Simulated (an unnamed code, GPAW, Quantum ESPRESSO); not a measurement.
# Bands by layer and vacuum level of the (111) face of fcc Al (9-atom slab)

Wanted: the bands by layer, the work function or ionisation potential, and valence spectra of the (111) face of fcc Al (9-atom slab).

What experiments report for this system:
- Work function, clean Al(111): 4.24 eV (quoted literature experimental value). Quoted in “Microstructure, Corrosion and Mechanical Properties of TiC Particles/Al-5Mg Composite Fillers for Tungsten Arc Welding of 5083 Aluminum Alloy”, 2019, pmc:6766326.

Main program and level: unnamed code, Quantum ESPRESSO 7.5 and GPAW 26.7.0; DFT, PBE, plane-wave PAW, default files, scalar-relativistic, in the first sound run; inputs show where later runs differ.

**1. The starting structure**

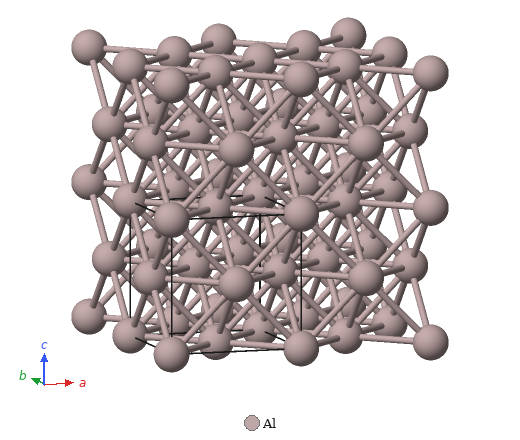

The starting structure, seen slightly off an axis (aluminium light grey). 2×2×2 cells are drawn. This picture shows the conventional cell, with its axes. Some periodic images of atoms are drawn too.

**2. The crystal that the slab is cut from**

The crystal itself, as given and without relaxation, is the reference for what the surface changes.

Input file input.yaml:

```yaml
crystal:
  lattice:
    - [0.0, 2.024805, 2.024805]
    - [2.024805, 0.0, 2.024805]
    - [2.024805, 2.024805, 0.0]
  atoms:
    - { symbol: Al, position: [0.0, 0.0, 0.0] }
kpoints:
  mp_grid: { grid: [10, 10, 10] }
scf:
  occupations: { method: fermi_dirac, width: 0.05 }
  n_extra_bands: 4
hamiltonian:
  xc: pbe
  pseudopotentials: { kind: paw }
output:
  forces: true
  stress: true
```

Run with:

```sh
$ dft run input.yaml --threads 4 --pin off --max-ram 12288MiB --backend cpu --events-out ev --progress --plain --runs-dir out
```

Numbers of over 12 decimals in the logs are rounded to 6 here.

Output:

```text
scf.n_extra_bands = 4 over 2 filled bands (N_el = 3.0): the run solves 6 bands
Engine: dft, aarch64-unknown-linux-gnu
Pseudopotentials: kind: paw
Pseudopotential: Al, paw, valence charge 3, recommended cutoff 420 eV (normal), Al.paw
Functional definition: PBE
  parameter kappa = 0.804
  parameter beta = 0.066725
  exchange = pbe_x(kappa = kappa, mu = beta*pi^2/3)
  correlation = pbe_c(beta = beta)
Crystal: 1 atoms, lattice volume = 16.603 Å³
Basis set: ecut = 420 eV, 331 PW (Γ), exchange–correlation on 40×40×40 points (8 copies of the dense FFT grid, shifted against one another)
Bands: 6, of which v1, the nominal top of the filled ones, is band 2 counted from 1 (1 counted from 0)
Symmetry: 48 space group operations
Space group: Fm-3m (ITA 225), of the structure as read, at distance tolerance 2.6e-5 Å
k-points: 47 of 1000
Non-local potential: Al, projectors of the file, l = 0: 2, l = 1: 2, l = 2: 1
PAW form: soft (Blöchl's): semilocal exchange-correlation on the pseudo side does not see the compensation charge
PAW one-centre angular grid: Al, 110 points (default); XC on 64 Gauss nodes
Initial density: superposition of atomic densities (neutral atoms: chi_scale 0, normalization atom), corrected by the library's trained network
Initial wavefunctions: pseudopotential atomic-orbital guess
Functional: x = pbe(κ = 0.804, μ = 0.219515), c = pbe(β = 0.066725)
SCF iter   1: F=—  HF=-537.485706 eV  |F-HF|=—  |Δ(HF+E_count)|=         —  Δρ=7.25e-4  dr2=6.49e-5  ethr=1.77e-3  ⟨swp⟩=4.8  Hψ=2435  notcnv=0
preconditioner: auto → none  [metal: Δε(μ)=0.060 eV  Ē_g=13.113 eV  σ=0.050 eV  W_gap=0.27  n_scr=0 (ndim 8)  ℏωp=15.8 eV  f_vac=0.000  D(μ)=0.98/eV (n_scr^D=14)]
SCF iter   2: F=—  HF=-537.485745 eV  |F-HF|=—  |Δ(HF+E_count)|=   3.90e-5  Δρ=3.76e-4  dr2=1.78e-5  ethr=2.16e-6  ⟨swp⟩=1.7  Hψ=694  notcnv=0
SCF iter   3: F=—  HF=-537.485754 eV  |F-HF|=—  |Δ(HF+E_count)|=   8.46e-6  Δρ=2.51e-5  dr2=1.16e-7  ethr=5.94e-7  ⟨swp⟩=1.0  Hψ=263  notcnv=0
iter 4 did not close the SCF: its close was put off for the readings that it lacked (scf_convergence_deferred on its scf_iter line)
SCF iter   4: F=-537.485754 eV  HF=-537.485754 eV  |F-HF|=2.24e-9  |Δ(HF+E_count)|=   2.48e-8  Δρ=7.91e-6  dr2=1.06e-8  ethr=3.86e-9  ⟨swp⟩=1.1  Hψ=274  notcnv=0
iter 5 did not close the SCF: its close was put off for the readings that it lacked (scf_convergence_deferred on its scf_iter line)
SCF iter   5: F=-537.485754 eV  HF=-537.485754 eV  |F-HF|=7.50e-12  |Δ(HF+E_count)|=   1.95e-9  Δρ=5.53e-7  dr2=3.34e-11  ethr=3.53e-10  ⟨swp⟩=1.0  Hψ=263  notcnv=0
SCF iter   6: F=-537.485754 eV  HF=-537.485754 eV  |F-HF|=1.02e-12  |Δ(HF+E_count)|=  1.14e-11  Δρ=1.33e-7  dr2=3.24e-12  ethr=1.11e-12  ⟨swp⟩=1.0  Hψ=687  notcnv=0
SCF 1 converged in 6 iterations: F = -537.485754 eV  dr2 = 3.24e-12
  greatest PAW one-centre occupation: 0.446 electrons in one spin orbital (limit 2), on the Al atom at site 0 (counted from 0), in its partial waves of l = 0
SCF converged after 6 iterations
Free energy (F): -537.485754 eV
Harris-Foulkes:  -537.485754 eV  (|F-HF|=1.02e-12)
Internal energy: -537.478425 eV  (E = F + TS)
E sigma→0 (E₀):  -537.482090 eV
Entropy (-TS):   -0.007329 eV (-7.329 meV/atom)
Fermi energy:    8.009661 eV
--- Per-component energies (eV) ---
  E_band       = 10.447135
  E_kinetic    = 22.686279
  E_local      = 9.816219  (includes V_loc(G=0)·N_el)
  E_nonlocal   = 10.289114
  E_hartree    = 0.099949
  E_xc         = -39.687416
  E_vxc        = -28.899453  (∫ρ·V_xc dr)
  E_paw        = -467.319516  (= ΣΔE_a)
  E_vpaw       = -3.644920  (= ΣTr[D̂ρ^β])
  E_aug_tail   = -0.000002  (compensation charges beyond the density's cutoff)
  E_ewald      = -73.363052
  E_smearing   = -0.007329  (= −TS)
  E_closure    = 0.000000  (closes the sum)
  Σ components = -537.485754   (vs F -537.485754, Δ=0.00e0)
--- Forces (eV/Å), atoms counted from 1 ---
  atom   1  Al    -0.00000000    -0.00000000     0.00000000
  max |Σ_I F_I| component: 1.85e-32 eV/Å
--- Stress (GPa, compression-positive) ---
       -0.535871       0.000000       0.000000
        0.000000      -0.535871       0.000000
        0.000000       0.000000      -0.535871
  P = ⅓ Tr σ = -0.5359 GPa (-5.359 kbar)
```

Elapsed: 0.76 s, on 4 threads of Arm Neoverse V1, shared host; peak memory 0.24 GiB.

This step gave:

```yaml
free_energy: -537.4858 eV
energy_at_zero_smearing: -537.4821 eV
smearing_term_ts: 0.007329 eV
fermi_energy: 8.010 eV
symmetry_operations: 48
pressure: -0.5359 GPa
```

The run ends at a pressure of -0.54 GPa.

**3. Relaxing the atoms**

System of this step: Al. The cell holds 9 atoms: 9 Al. Cell: a = 2.864 Å, b = 2.864 Å, c = 34.704 Å, α = 90.0°, β = 90.0°, γ = 60.0°. It derives from Al. How the cell was made: stoichiometric; both faces alike. Regions: L1, 1 atom (1 Al); L2, 1 atom (1 Al); L3, 1 atom (1 Al); mid, 1 atom (1 Al); rest, 5 atoms (5 Al). Vacuum lies along c.

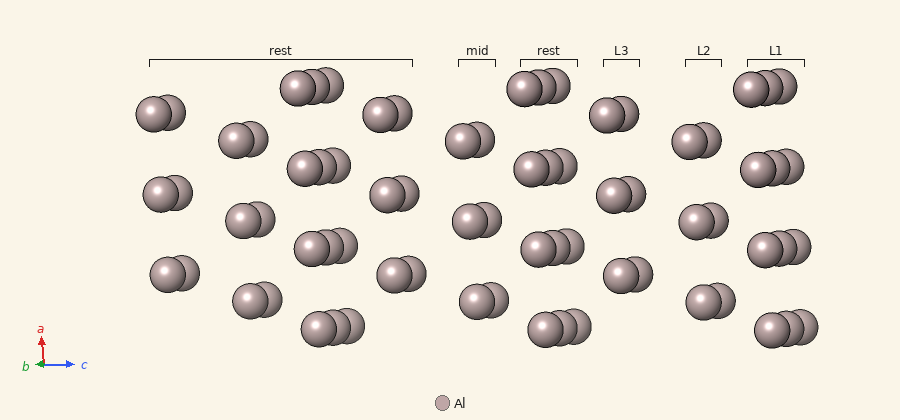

The cell of this step (aluminium light grey). 3×2×1 cells are drawn. Some periodic images of atoms are drawn too.

Levels and vacuum steps follow bond lengths, so the atoms are relaxed first. 3 atoms are held to stand for the bulk.

Input file input.yaml:

```yaml
crystal:
  lattice:
    - [2.8635066922, 0.0, 0.0]
    - [1.4317533461, 2.4798695393, 0.0]
    - [0.0, 0.0, 34.7043473889]
  atoms:
    - { symbol: Al, position: [0.0, 0.0, 0.76948133] }
    - { symbol: Al, position: [0.333333333, 0.333333333, 0.702110998] }
    - { symbol: Al, position: [0.666666667, 0.666666667, 0.634740665] }
    - { symbol: Al, position: [0.0, 0.0, 0.567370333] }
    - { symbol: Al, position: [0.333333333, 0.333333333, 0.5] }
    - { symbol: Al, position: [0.666666667, 0.666666667, 0.432629667] }
    - { symbol: Al, position: [0.0, 0.0, 0.365259335] }
    - { symbol: Al, position: [0.333333333, 0.333333333, 0.297889002] }
    - { symbol: Al, position: [0.666666667, 0.666666667, 0.23051867] }
kpoints:
  mp_grid: { grid: [12, 12, 1] }
scf:
  occupations: { method: fermi_dirac, width: 0.05 }
  n_extra_bands: 9
hamiltonian:
  xc: pbe
  pseudopotentials: { kind: paw }
output:
  forces: true
  write_potential: true
  volumetric_format: []
relax:
  f_tol: 0.03
  max_steps: 45
  constraints: [{ sites: [3, 4, 5] }]
```

Output:

```text
[...]
Crystal: 9 atoms, lattice volume = 246.440 Å³
Basis set: ecut = 420 eV, 4831 PW (Γ), exchange–correlation on 40×40×480 points (8 copies of the dense FFT grid, shifted against one another)
Bands: 23, of which v1, the nominal top of the filled ones, is band 14 counted from 1 (13 counted from 0)
Symmetry: 12 space group operations
[...]
k-points: 19 of 144
[...]
SCF iter   1: F=—  HF=-4836.833742 eV  |F-HF|=—  |Δ(HF+E_count)|=         —  Δρ=1.28e-3  dr2=6.23e-2  ethr=1.77e-3  ⟨swp⟩=11.7  Hψ=3226  notcnv=0  defer=4
[...]
SCF iter   6: F=-4836.830693 eV  HF=-4836.830693 eV  |F-HF|=3.34e-9  |Δ(HF+E_count)|=   1.99e-7  Δρ=2.16e-6  dr2=3.51e-8  ethr=3.53e-9  ⟨swp⟩=9.6  Hψ=3178  notcnv=0
SCF 1 converged in 6 iterations: F = -4836.830693 eV  dr2 = 3.51e-8
[...]
relax step   1: F+E_penalty+E_count = -4836.83069283 eV  Δ(F+E_penalty+E_count) = +0.000e0 eV  max|allowed force component| = 1.171e-1 eV/Å  Δτ_max = 0.0000 Å  (6 SCF iters, dr2 threshold 2.25e-5 eV, accepted)
[...]
iter 1 solved again at ethr=3.92e-4 eV; its pass at ethr=3.10e-3 eV (dr2=1.06e-1 eV) is discarded
[...]
SCF iter   7: F=-4836.835737 eV  HF=-4836.835737 eV  |F-HF|=2.10e-9  |Δ(HF+E_count)|=   1.35e-8  Δρ=7.51e-7  dr2=8.17e-9  ethr=3.70e-10  ⟨swp⟩=10.1  Hψ=2760  notcnv=0
SCF 2 converged in 7 iterations: F = -4836.835737 eV  dr2 = 8.17e-9
relax step   2: F+E_penalty+E_count = -4836.83573736 eV  Δ(F+E_penalty+E_count) = -5.045e-3 eV  max|allowed force component| = 3.547e-2 eV/Å  Δτ_max = 0.0620 Å  (7 SCF iters, accepted)
SCF iter   1: F=—  HF=-4836.836177 eV  |F-HF|=—  |Δ(HF+E_count)|=         —  Δρ=2.53e-4  dr2=7.33e-4  ethr=9.78e-5  ⟨swp⟩=2.9  Hψ=1100  notcnv=0  defer=41
[...]
SCF iter   5: F=-4836.836085 eV  HF=-4836.836085 eV  |F-HF|=1.63e-8  |Δ(HF+E_count)|=   5.11e-8  Δρ=1.37e-6  dr2=3.06e-8  ethr=3.70e-10  ⟨swp⟩=10.9  Hψ=2948  notcnv=0
SCF 3 converged in 5 iterations: F = -4836.836085 eV  dr2 = 3.06e-8
relax step   3: F+E_penalty+E_count = -4836.83608544 eV  Δ(F+E_penalty+E_count) = -3.481e-4 eV  max|allowed force component| = 2.706e-3 eV/Å  Δτ_max = 0.0122 Å  (5 SCF iters, accepted)
NSCF: frozen V_eff on 19 k-points
the search or the solves at the SCF's close seem to have found levels that the self-consistency loop had missed (the run counts 2). By its estimate they hold under 1e-12 electrons; where the run keeps them, the occupations were computed again with them
SCF converged after 5 iterations
Free energy (F): -4836.836085 eV
[...]
Internal energy: -4836.799787 eV  (E = F + TS)
E sigma→0 (E₀):  -4836.817936 eV
Entropy (-TS):   -0.036298 eV (-4.033 meV/atom)
Fermi energy:    3.191357 eV
[...]
--- Forces (eV/Å), atoms counted from 1 ---
  atom   1  Al     0.00000000     0.00000000     0.00052877
  atom   2  Al    -0.00000000     0.00000000     0.00158004
  atom   3  Al     0.00000000    -0.00000000    -0.00270566
  atom   4  Al    -0.00000000    -0.00000000    -0.06905280
  atom   5  Al    -0.00000000     0.00000000     0.00000000
  atom   6  Al     0.00000000     0.00000000     0.06905280
  atom   7  Al    -0.00000000     0.00000000     0.00270566
  atom   8  Al     0.00000000    -0.00000000    -0.00158004
  atom   9  Al    -0.00000000    -0.00000000    -0.00052877
  max |Σ_I F_I| component: 2.93e-18 eV/Å
--- Band table (eV; the first three rows and the last of 19) ---
  k-point 0: bands = [... 10 lower, 0.7552, 2.2625, 3.7565, 5.2005, 6.3546, 7.1240, 7.3605, 8.5563, ... 5 higher]
  k-point 1: bands = [... 10 lower, 0.9116, 2.4169, 3.9082, 5.3503, 6.5091, 7.2818, 7.5198, 8.7052, ... 5 higher]
  k-point 2: bands = [... 10 lower, 1.3776, 2.8735, 4.3504, 5.7716, 6.9250, 7.6784, 7.9438, 8.3074, ... 5 higher]
  k-point 18: bands = [... 10 lower, 1.1054, 1.1054, 1.5054, 1.6877, 1.6877, 1.9757, 2.5742, 2.5742, ... 5 higher]
--- Relaxed structure (3 steps of the walk, 3 accepted, 0 SCFs on fresh bases) ---
  F+E_penalty+E_count = -4836.83608544 eV   max|allowed force component| = 2.706e-3 eV/Å
  atoms:
    - { symbol: Al, position: [-2.699679663606842e-18, 0, 0.767744] }
    - { symbol: Al, position: [0.333333, 0.333333, 0.700272] }
    - { symbol: Al, position: [0.666667, 0.666667, 0.634143] }
    - { symbol: Al, position: [0.0, 0.0, 0.567370] }
    - { symbol: Al, position: [0.333333, 0.333333, 0.5] }
    - { symbol: Al, position: [0.666667, 0.666667, 0.432629667] }
    - { symbol: Al, position: [9.288141598358958e-19, 0, 0.365857] }
    - { symbol: Al, position: [0.333333, 0.333333, 0.299728] }
    - { symbol: Al, position: [0.666667, 0.666667, 0.232256] }
```

The job ended after 5.3 s (4 threads; peak memory 0.55 GiB).

Relaxation path:

```tsv
step	energy less that of the first step (eV)	largest force component (eV/Å)
1	0.0000	0.1171
2	-0.0050	0.0355
3	-0.0054	0.0027
```

Forces are held to the 12 operations that the run works with; a distortion that breaks them can't arise in this run.

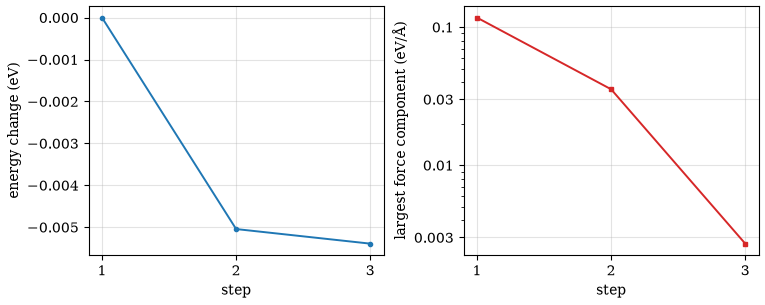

Energy and largest force along the relaxation.

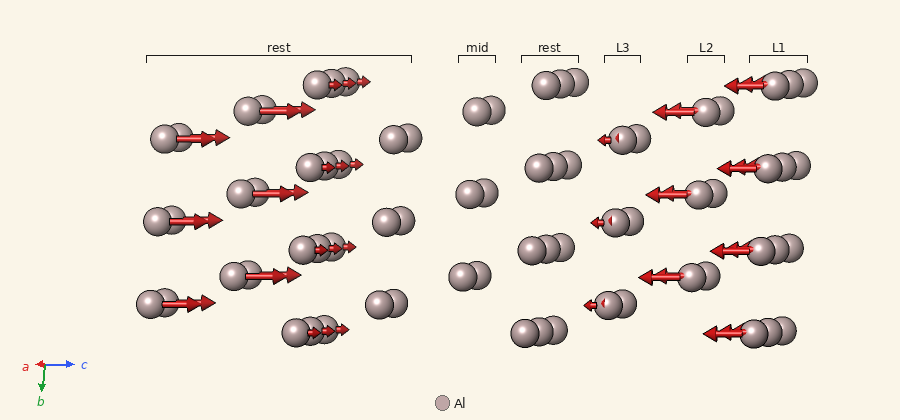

Displacements in the relaxation, exaggerated; the longest in the cell stands for 0.06 Å. 2×3×1 cells are drawn. Some periodic images of atoms are drawn too.

The atoms that moved most (Å):

```tsv
atom	dx	dy	dz	length
Al2	0.000	0.000	-0.064	0.064
Al8	0.000	0.000	0.064	0.064
Al9	0.000	0.000	0.060	0.060
Al1	0.000	0.000	-0.060	0.060
Al3	0.000	0.000	-0.021	0.021
Al7	0.000	0.000	0.021	0.021
```

This step gave:

```yaml
free_energy: -4836.8361 eV
energy_at_zero_smearing: -4836.8179 eV
smearing_term_ts: 0.03630 eV
fermi_energy: 3.191 eV
symmetry_operations: 12
work_function_upper_face: 4.038 eV
work_function_lower_face: 4.038 eV
```

The relaxation ends 0.6 meV an atom lower, with a largest force component of 0.0027 eV/Å on the free atoms.

(Part 1 of 8 ends here.)

[Logs are printed without paths, hosts, clocks, repeated set-up lines and the standing remarks that a program may print on its own settings, such as how far it seeks lower states.]

[Hosts, paths, dates, database ids (printed as entryN), source tags and the programs' standing remarks are cut or masked in the printed files.]

[Maps of the electrostatic potential energy from the unnamed code leave out the sawtooth potential of an applied field or a dipole correction, so their vacuum need not be flat; work functions include it.]
